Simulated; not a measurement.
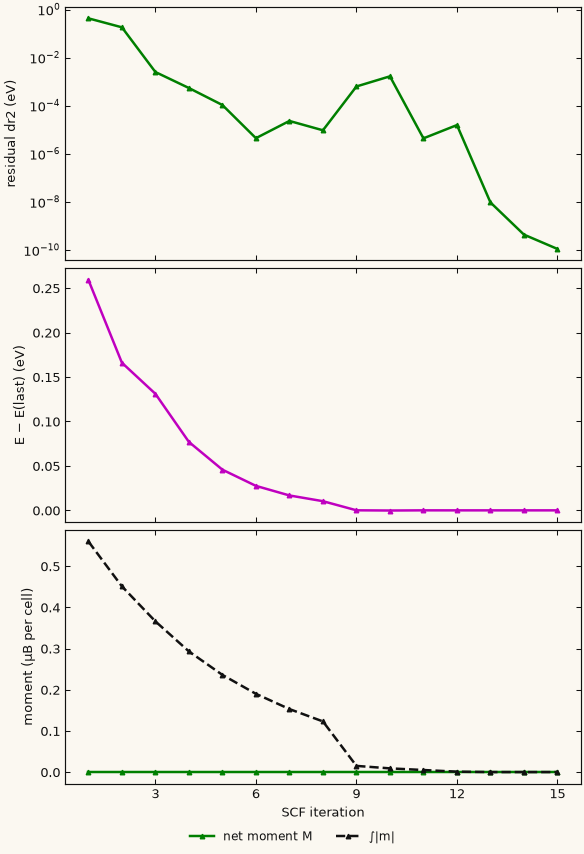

The plot shows the SCF iterations of a calculation: density residual dr2, Harris–Foulkes energy less its last value, magnetic moments. dr2 is the charge part; the magnetisation has a residual of its own.

System: PIr₂ (Fm-3m, 3 atoms in the cell).
Method: DFT, PBE+U, PAW, plane waves, scalar-relativistic; cutoff 420 eV, 6×6×6 k-mesh, Fermi–Dirac smearing of 0.02 eV, collinear spins, U = 1 eV on Ir d.
Setting under test: the moments of the best typed start, standard search for lower states.

### Was self-consistency reached?

It converged, after 15 iterations. The residual falls unevenly and jumps up by a factor of two or more 4 times on the way down, most sharply at step 9 (by a factor of about 70). The program keeps the magnetisation out of the quasi-Newton mixer until iteration 7 and then restarts the mixer with it. The program put off closing at iteration 13, as the moment had not settled.

### What happens to the magnetisation?

The net moment stays at 0.00 μB per cell. ∫|m| ends at 0.0 μB, so the magnetism dies out.

Cost: the run behind this (3 atoms in its input) took 2.8 s on 2 threads (processor not recorded). The program was a development build.
